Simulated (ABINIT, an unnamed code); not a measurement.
# BaS (Fm-3m): third-order response

Which lines does BaS (Fm-3m) show in Raman and infrared spectra?

Calculated with ABINIT 10.8.3; DFT LDA, scalar-relativistic, plane waves, PseudoDojo norm-conserving pseudopotentials.

## Step 1: Set-up

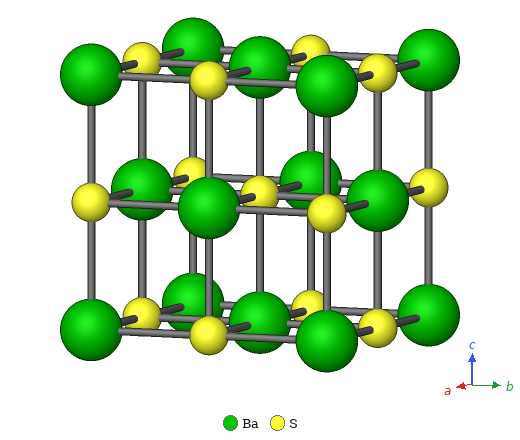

The starting structure, seen slightly off an axis (barium green, sulfur yellow). This picture shows the conventional cell, with its axes. Some periodic images of atoms are drawn too.

## Step 2: A first look

A first run with smearing and empty bands tells whether the crystal has a gap, which decides between fixed occupations and smearing later on.

The input, probe.abi:

```
# ground state
tolvrs 1.0d-08
prtden 1
prtwf 1

# basis, mesh and filling
ecut 21.5
ngkpt 6 6 6
nshiftk 1
shiftk 0.0 0.0 0.0
istwfk *1
occopt 7
tsmear 0.005
nband 14
nstep 100
diemac 9.0
prtebands 0
prtgsr 0

# cell and atoms
acell 8.53522123 8.53522123 8.53522123
rprim 
    -0.7071067812 0.0 0.7071067812
    0.0 0.7071067812 0.7071067812
    -0.7071067812 0.7071067812 0.0
ntypat 2
znucl 56 16
natom 2
typat 1 2
xred 
    0.0 0.0 0.0
    0.5 0.5 0.5
pp_dirpath "./pseudo"
pseudos "Ba.upf, S.upf"
```

Started as:

```bash
$ OMP_NUM_THREADS=1 mpirun -n 2 abinit probe.abi > probe.log
```

Numbers of over 12 decimals in the logs are rounded to 6 here.

probe.abo, the main output file:

```text
[banners, grids, parts of the stress and lines that vanish by symmetry left out]
- input  file    -> probe.abi
- output file    -> probe.abo
- root for input  files -> probei
[...]
Symmetries : space group Fm -3 m (#225); Bravais cF (face-center cubic)
[...]
mpw =        2121          nfft =       46656          nkpt =          16
[...]
== DATASET  1 ==================================================================
[...]
cutoff_energies: {ecut:  21.5, pawecutdg:  -1.0, }
[...]
ETOT  1  -39.345344593938    -3.935E+01 4.409E-02 1.125E+02
 ETOT  2  -39.373072095343    -2.773E-02 2.278E-03 3.912E+01
 ETOT  3  -39.384068260038    -1.100E-02 1.071E-03 2.404E-01
 ETOT  4  -39.384136253603    -6.799E-05 2.402E-04 2.317E-03
 ETOT  5  -39.384136815291    -5.617E-07 3.534E-04 1.287E-04
 ETOT  6  -39.384136844994    -2.970E-08 1.518E-04 5.036E-06
 ETOT  7  -39.384136846323    -1.329E-09 1.280E-04 2.214E-07
 ETOT  8  -39.384136846384    -6.123E-11 9.633E-05 6.356E-10
 At SCF step    8       vres2   =  6.36E-10 < tolvrs=  1.00E-08 =>converged.
[...]
sigma(1 1)=  7.56328302E-05  sigma(3 2)=  0.00000000E+00
  sigma(2 2)=  7.56328302E-05  sigma(3 1)=  0.00000000E+00
  sigma(3 3)=  7.56328302E-05  sigma(2 1)=  0.00000000E+00
[...]
convergence: {deltae: -6.123E-11, res2:  6.356E-10, residm:  9.633E-05, diffor: null, }
etotal    :  -3.93841368E+01
[...]
sigma(1 1)=  7.56328302E-05  sigma(3 2)=  0.00000000E+00
  sigma(2 2)=  7.56328302E-05  sigma(3 1)=  0.00000000E+00
  sigma(3 3)=  7.56328302E-05  sigma(2 1)=  0.00000000E+00
[...]
- sigma(1 1)=  2.22519469E+00  sigma(3 2)=  0.00000000E+00
- sigma(2 2)=  2.22519469E+00  sigma(3 1)=  0.00000000E+00
- sigma(3 3)=  2.22519469E+00  sigma(2 1)=  0.00000000E+00
[...]
fcart     -0.0000000000E+00 -0.0000000000E+00 -0.0000000000E+00
           strten      7.5632830223E-05  7.5632830223E-05  7.5632830223E-05
================================================================================

[key lines of the parts left out:]
pressure_GPa:  -2.2252E+00
```

Wall time 13 s (2 MPI ranks of Arm Neoverse N1, shared host); 26 s of CPU time.

Read from the output:

```
volume per atom   : 32.58 Å³
pressure          : -2.225 GPa
gap on the k-mesh : 1.948 eV
```

A gap of 1.9 eV opens on this mesh, so the crystal is taken as an insulator; the printed pressure holds the stress of the finite basis too.

## Step 3: Relaxation

Frequencies change by per cents with a per cent of volume, so the structure is first brought to rest at this level of theory.

The input, relax.abi:

```
# relaxation
ionmov 2
optcell 2
ecutsm 0.5
dilatmx 1.08
ntime 40
tolmxf 1.0d-05
tolvrs 1.0d-14
prtwf 0
prtden 0
chksymtnons 0

# basis, mesh and filling
ecut 21.5
ngkpt 6 6 6
nshiftk 1
shiftk 0.0 0.0 0.0
istwfk *1
occopt 1
nband 8
nstep 100
diemac 9.0
prtebands 0
prtgsr 0

# cell and atoms
acell 8.53522123 8.53522123 8.53522123
rprim 
    -0.7071067812 0.0 0.7071067812
    0.0 0.7071067812 0.7071067812
    -0.7071067812 0.7071067812 0.0
ntypat 2
znucl 56 16
natom 2
typat 1 2
xred 
    0.0 0.0 0.0
    0.5 0.5 0.5
pp_dirpath "./pseudo"
pseudos "Ba.upf, S.upf"
```

Started as:

```bash
$ OMP_NUM_THREADS=1 mpirun -n 2 abinit relax.abi > relax.log
```

relax.abo, the main output file:

```text
[banners, grids, parts of the stress and lines that vanish by symmetry left out]
- input  file    -> relax.abi
- output file    -> relax.abo
- root for input  files -> relaxi
[...]
Symmetries : space group Fm -3 m (#225); Bravais cF (face-center cubic)
[...]
mpw =        2685          nfft =       64000          nkpt =          16
[...]
== DATASET  1 ==================================================================
[...]
cutoff_energies: {ecut:  21.5, pawecutdg:  -1.0, }
[...]
ETOT  1  -39.350242149804    -3.935E+01 1.703E-02 1.472E+02
 ETOT  2  -39.374218677382    -2.398E-02 1.903E-05 4.747E+01
 ETOT  3  -39.384059107974    -9.840E-03 1.590E-04 3.879E-01
 ETOT  4  -39.384126693848    -6.759E-05 1.904E-06 1.849E-03
 ETOT  5  -39.384126913674    -2.198E-07 1.350E-08 1.707E-04
[...]
At SCF step   11       vres2   =  8.22E-16 < tolvrs=  1.00E-14 =>converged.
[...]
sigma(1 1)=  7.43368811E-05  sigma(3 2)=  0.00000000E+00
  sigma(2 2)=  7.43368811E-05  sigma(3 1)=  0.00000000E+00
  sigma(3 3)=  7.43368811E-05  sigma(2 1)=  0.00000000E+00
[...]
convergence: {deltae: -4.263E-13, res2:  8.218E-16, residm:  3.913E-18, diffor: null, }
etotal    :  -3.93841269E+01
[...]
ETOT  1  -39.384291252423    -3.938E+01 8.222E-08 2.706E-01
[...]
At SCF step    9       vres2   =  1.08E-15 < tolvrs=  1.00E-14 =>converged.
[...]
sigma(1 1)=  6.50719907E-05  sigma(3 2)=  0.00000000E+00
  sigma(2 2)=  6.50719907E-05  sigma(3 1)=  0.00000000E+00
  sigma(3 3)=  6.50719907E-05  sigma(2 1)=  0.00000000E+00
[...]
convergence: {deltae: -1.791E-12, res2:  1.081E-15, residm:  4.032E-19, diffor: null, }
etotal    :  -3.93843316E+01
[...]
ETOT  1  -39.383310529350    -3.938E+01 7.579E-06 1.136E+01
[...]
At SCF step   10       vres2   =  4.32E-17 < tolvrs=  1.00E-14 =>converged.
[...]
sigma(1 1)= -5.80205205E-06  sigma(3 2)=  0.00000000E+00
  sigma(2 2)= -5.80205205E-06  sigma(3 1)=  0.00000000E+00
  sigma(3 3)= -5.80205205E-06  sigma(2 1)=  0.00000000E+00
[...]
convergence: {deltae:  2.558E-13, res2:  4.316E-17, residm:  1.985E-19, diffor: null, }
etotal    :  -3.93849304E+01
[...]
ETOT  1  -39.384924075792    -3.938E+01 5.264E-10 7.200E-02
[...]
At SCF step    9       vres2   =  1.38E-16 < tolvrs=  1.00E-14 =>converged.
[...]
sigma(1 1)=  3.57714525E-07  sigma(3 2)=  0.00000000E+00
  sigma(2 2)=  3.57714525E-07  sigma(3 1)=  0.00000000E+00
  sigma(3 3)=  3.57714525E-07  sigma(2 1)=  0.00000000E+00
[...]
convergence: {deltae: -2.629E-13, res2:  1.375E-16, residm:  1.312E-19, diffor: null, }
etotal    :  -3.93849345E+01
[...]
ETOT  1  -39.384934461399    -3.938E+01 2.150E-10 2.440E-04
[...]
ETOT  6  -39.384934496618     1.336E-12 6.346E-16 2.431E-12
 ETOT  7  -39.384934496619    -9.805E-13 5.671E-18 6.690E-15
 At SCF step    7       vres2   =  6.69E-15 < tolvrs=  1.00E-14 =>converged.
[...]
sigma(1 1)=  2.52777461E-09  sigma(3 2)=  0.00000000E+00
  sigma(2 2)=  2.52777461E-09  sigma(3 1)=  0.00000000E+00
  sigma(3 3)=  2.52777461E-09  sigma(2 1)=  0.00000000E+00
[...]
convergence: {deltae: -9.805E-13, res2:  6.690E-15, residm:  5.671E-18, diffor: null, }
etotal    :  -3.93849345E+01
[...]
At Broyd/MD step   5, gradients are converged :
[...]
sigma(1 1)=  2.52777461E-09  sigma(3 2)=  0.00000000E+00
  sigma(2 2)=  2.52777461E-09  sigma(3 1)=  0.00000000E+00
  sigma(3 3)=  2.52777461E-09  sigma(2 1)=  0.00000000E+00
[...]
- sigma(1 1)=  7.43696966E-05  sigma(3 2)=  0.00000000E+00
- sigma(2 2)=  7.43696966E-05  sigma(3 1)=  0.00000000E+00
- sigma(3 3)=  7.43696966E-05  sigma(2 1)=  0.00000000E+00
[...]
fcart     -0.0000000000E+00 -0.0000000000E+00 -0.0000000000E+00
           strten      2.5277746077E-09  2.5277746090E-09  2.5277746090E-09
================================================================================

[key lines of the parts left out:]
pressure_GPa:  -7.4370E-05
Total energy (etotal) [Ha]= -3.93849344966187E+01
```

The job ended after 48 s (2 MPI ranks).

Relaxation path:

```tsv
step	energy less that of the first step (eV)	largest force (eV/Å)	volume (Å³)
1	0.0000	0.0000	65.15
2	-0.0056	0.0000	64.72
3	-0.0219	0.0000	61.87
4	-0.0220	0.0000	62.09
5	-0.0220	0.0000	62.08
```

```tsv
conventional cell, symmetrised	before	after	change
a (Å)	6.388	6.285	-1.6 %
b (Å)	6.388	6.285	-1.6 %
c (Å)	6.388	6.285	-1.6 %
volume (Å³/atom)	32.58	31.04	-4.7 %
```

The relaxed structure:

```xyz
2
Lattice="-3.1427 0.0000 3.1427 0.0000 3.1427 3.1427 -3.1427 3.1427 0.0000" Properties=species:S:1:pos:R:3 pbc="T T T"
Ba    0.0000    0.0000    0.0000
S    -3.1427    3.1427    3.1427
```

This step gave:

```
volume per atom : 31.04 Å³
pressure        : -7.44e-5 GPa
```

The volume changes by -4.7 % in this run and stands -4.7 % from the first cell.

## Step 4: Self-consistent run for the response

First-order wavefunctions inherit every error of the ground state, hence the very tight tolvrs. The mesh is shifted off Γ, since shifted meshes converge sums over the zone faster.

The input, gs.abi:

```
# ground state
tolvrs 1.0d-16
prtden 1
prtwf 1

# basis, mesh and filling
ecut 21.5
ngkpt 4 4 4
nshiftk 4
shiftk 
    0.5 0.5 0.5
    0.5 0.0 0.0
    0.0 0.5 0.0
    0.0 0.0 0.5
istwfk *1
occopt 1
nband 8
nstep 100
diemac 9.0
prtebands 0
prtgsr 0

# cell and atoms
acell 8.398720557 8.398720557 8.398720557
rprim 
    -0.7071067812 0.0 0.7071067812
    0.0 0.7071067812 0.7071067812
    -0.7071067812 0.7071067812 0.0
ntypat 2
znucl 56 16
natom 2
typat 1 2
xred 
    0.0 0.0 0.0
    0.5 0.5 0.5
pp_dirpath "./pseudo"
pseudos "Ba.upf, S.upf"
```

Started as:

```bash
$ OMP_NUM_THREADS=1 mpirun -n 2 abinit gs.abi > gs.log
```

gs.abo, the main output file:

```text
[banners, grids, parts of the stress and lines that vanish by symmetry left out]
- input  file    -> gs.abi
- output file    -> gs.abo
- root for input  files -> gsi
[...]
Symmetries : space group Fm -3 m (#225); Bravais cF (face-center cubic)
[...]
mpw =        2003          nfft =       46656          nkpt =          10
[...]
== DATASET  1 ==================================================================
[...]
cutoff_energies: {ecut:  21.5, pawecutdg:  -1.0, }
[...]
ETOT  1  -39.348035160693    -3.935E+01 4.486E-02 9.118E+01
 ETOT  2  -39.378894719075    -3.086E-02 8.271E-06 2.194E+01
 ETOT  3  -39.384904380444    -6.010E-03 1.269E-04 4.268E-01
 ETOT  4  -39.385004493317    -1.001E-04 3.431E-06 7.105E-03
 ETOT  5  -39.385006085973    -1.593E-06 7.338E-08 2.950E-04
[...]
ETOT 11  -39.385006158305    -4.121E-13 5.931E-19 3.301E-16
 ETOT 12  -39.385006158305    -1.279E-13 5.719E-21 4.047E-18
 At SCF step   12       vres2   =  4.05E-18 < tolvrs=  1.00E-16 =>converged.
[...]
sigma(1 1)=  1.90380106E-06  sigma(3 2)=  0.00000000E+00
  sigma(2 2)=  1.90380106E-06  sigma(3 1)=  0.00000000E+00
  sigma(3 3)=  1.90380106E-06  sigma(2 1)=  0.00000000E+00
[...]
convergence: {deltae: -1.279E-13, res2:  4.047E-18, residm:  5.719E-21, diffor: null, }
etotal    :  -3.93850062E+01
[...]
sigma(1 1)=  1.90380106E-06  sigma(3 2)=  0.00000000E+00
  sigma(2 2)=  1.90380106E-06  sigma(3 1)=  0.00000000E+00
  sigma(3 3)=  1.90380106E-06  sigma(2 1)=  0.00000000E+00
[...]
- sigma(1 1)=  5.60117609E-02  sigma(3 2)=  0.00000000E+00
- sigma(2 2)=  5.60117609E-02  sigma(3 1)=  0.00000000E+00
- sigma(3 3)=  5.60117609E-02  sigma(2 1)=  0.00000000E+00
[...]
fcart     -0.0000000000E+00 -0.0000000000E+00 -0.0000000000E+00
           strten      1.9038010570E-06  1.9038010570E-06  1.9038010570E-06
================================================================================

[key lines of the parts left out:]
pressure_GPa:  -5.6012E-02
```

Wall time 7.9 s (2 MPI ranks).

Numbers from this step:

- pressure: -0.05601 GPa

The cell stands at -0.056 GPa, close enough for phonons.

## Step 5: The gap at rest

Empty bands on the ground state's density check that the gap assumed so far is there in this cell.

The input, gap.abi:

```
# empty bands on the ground state's density
iscf -2
getden_filepath "gso_DEN"
tolwfr 1.0d-12
nbdbuf 2
prtwf 0

# basis, mesh and filling
ecut 21.5
ngkpt 6 6 6
nshiftk 1
shiftk 0.0 0.0 0.0
istwfk *1
occopt 1
nband 12
nstep 100
diemac 9.0
prtebands 0
prtgsr 0

# cell and atoms
acell 8.398720557 8.398720557 8.398720557
rprim 
    -0.7071067812 0.0 0.7071067812
    0.0 0.7071067812 0.7071067812
    -0.7071067812 0.7071067812 0.0
ntypat 2
znucl 56 16
natom 2
typat 1 2
xred 
    0.0 0.0 0.0
    0.5 0.5 0.5
pp_dirpath "./pseudo"
pseudos "Ba.upf, S.upf"
```

Started as:

```bash
$ OMP_NUM_THREADS=1 mpirun -n 2 abinit gap.abi > gap.log
```

gap.abo, the main output file:

```text
[banners, grids, parts of the stress and lines that vanish by symmetry left out]
- input  file    -> gap.abi
- output file    -> gap.abo
- root for input  files -> gapi
[...]
Symmetries : space group Fm -3 m (#225); Bravais cF (face-center cubic)
[...]
mpw =        2012          nfft =       46656          nkpt =          16
[...]
== DATASET  1 ==================================================================
[...]
cutoff_energies: {ecut:  21.5, pawecutdg:  -1.0, }
[...]
-outvars: echo values of variables after computation
            acell      8.3987205570E+00  8.3987205570E+00  8.3987205570E+00 Bohr
================================================================================
```

It took 8.9 s on 2 MPI ranks.

This step gave:

```yaml
gap_on_the_k_mesh: 1.863 eV
```

In this cell the gap on the mesh is 1.9 eV, indirect (smallest direct 2.0 eV), so fixed occupations hold.

(Part 1 of 3 ends here.)

[Host names and launcher messages were left out of these logs when they were recorded.]

[Logs are printed without paths, hosts, clocks, repeated set-up lines and the standing remarks that a program may print on its own settings, such as how far it seeks lower states.]

[Hosts, paths, dates, database ids (printed as entryN), source tags and the programs' standing remarks are cut or masked in the printed files.]
